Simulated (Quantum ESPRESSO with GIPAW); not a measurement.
# 19F assignment in KRb2ScF6

The values are calculated: DFT, PBEsol, plane-wave PAW (pslibrary 1.0.0 recipes), scalar-relativistic, GIPAW shieldings (Quantum ESPRESSO with GIPAW, a patched development version). Shieldings are without the macroscopic shape term, which is common to all sites.

```cif
data_structure
_symmetry_space_group_name_H-M 'P 1'
_symmetry_Int_Tables_number 1
_cell_length_a 6.3706
_cell_length_b 6.3706
_cell_length_c 6.3706
_cell_angle_alpha 120.048
_cell_angle_beta 120.048
_cell_angle_gamma 89.917
_cell_volume 182.69
loop_
_atom_site_label
_atom_site_type_symbol
_atom_site_fract_x
_atom_site_fract_y
_atom_site_fract_z
_atom_site_occupancy
Rb1 Rb 0.75000 0.25000 0.50000 1
Rb2 Rb 0.25000 0.75000 0.50000 1
Sc3 Sc 0.00000 0.00000 0.00000 1
K4 K 0.50000 0.50000 0.00000 1
F5 F 0.83841 0.27351 0.11192 1
F6 F 0.72649 0.83841 0.56490 1
F7 F 0.16159 0.72649 0.88808 1
F8 F 0.27351 0.16159 0.43510 1
F9 F 0.77718 0.77718 0.00000 1
F10 F 0.22282 0.22282 0.00000 1
```

The cell is an entry of the Crystallography Open Database; it need not be the form that is stable at ambient conditions. The coordinates shown are those after relaxation (atoms relaxed).

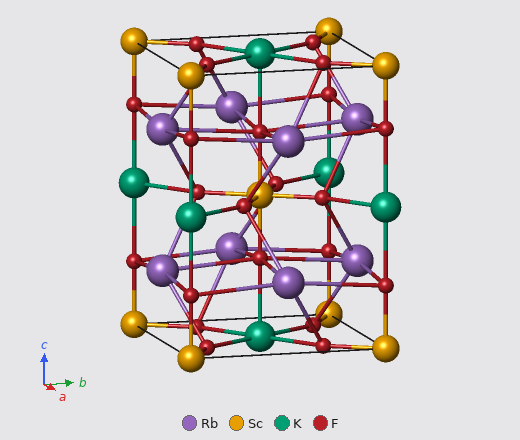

The structure (rubidium purple, scandium orange, potassium teal, fluorine red). Some periodic images of atoms are drawn too.

The F sites:

| site | atom no. | atoms in cell | site symmetry | surroundings | bonds (Å) |
| --- | --- | --- | --- | --- | --- |
| F(1) | 5 | 4 | m | bound to ScKRb4 | 2.02 to 3.57 |
| F(2) | 9 | 2 | 4 | bound to ScKRb4 | 2.01 to 3.19 |

The lines, in order of position:

| line | σ_iso (ppm) | relative area | span (ppm) | skew |
| --- | --- | --- | --- | --- |
| A | 162.4 | 1 | 269.5 | 1.00 |
| B | 158.0 | 2 | 239.7 | 0.96 |

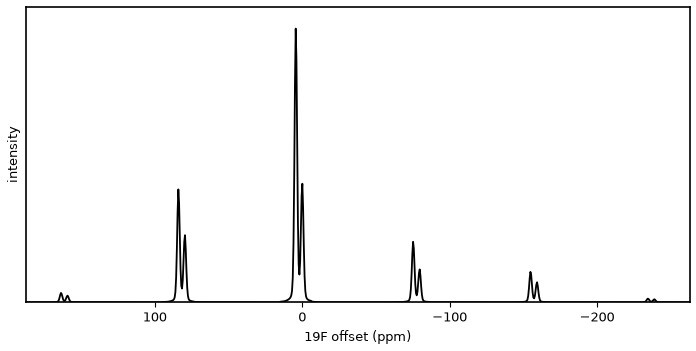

Simulated spectrum: 19F MAS at 60 kHz, 18.8 T (753.5 MHz), lines broadened by 2 ppm; the axis counts ppm from the isotropic position of the most shielded site, as −Δσ; rigid lattice, with dipolar and J couplings left out. Lines over 1.5 % of the strongest (ppm: area): 163.6: 0.03, 159.3: 0.02, 84.0: 0.41, 79.6: 0.24, 4.3: 1.00, 0.0: 0.43, -75.3: 0.22, -79.6: 0.12, -154.9: 0.11, -159.3: 0.07.

Assign each line to a crystallographic site.

A: A is F(2) (bound to ScKRb4); B is F(1) (bound to ScKRb4). The areas settle A and B, whose multiplicities are unique. F(2) lies on an axis of order three or more, which demands an axial or isotropic tensor.

Measured cost of this study's runs, whether or not they are used above (PBEsol, KRb2ScF6, 10 atoms, k-mesh 3×3×3, cutoff 60 Ry), all on 4 MPI ranks of Arm Neoverse V2, shared host:

| program | run | wall time |
| --- | --- | --- |
| Quantum ESPRESSO's pw.x | SCF | 41 s |
| Quantum ESPRESSO's gipaw.x | NMR shieldings | 6.5 min |

Each time is that of one step. Some steps read the files of earlier runs, which need not all be listed here.

[Banner, clock, file and message-heading lines were taken out of the pw.x and gipaw.x logs.]

[Logs are printed without paths, hosts, clocks, repeated set-up lines and the standing remarks that a program may print on its own settings, such as how far it seeks lower states.]

[Hosts, paths, dates, database ids (printed as entryN), source tags and the programs' standing remarks are cut or masked in the printed files.]

[This study's Quantum ESPRESSO runs used a patched development version (8.0dev).]
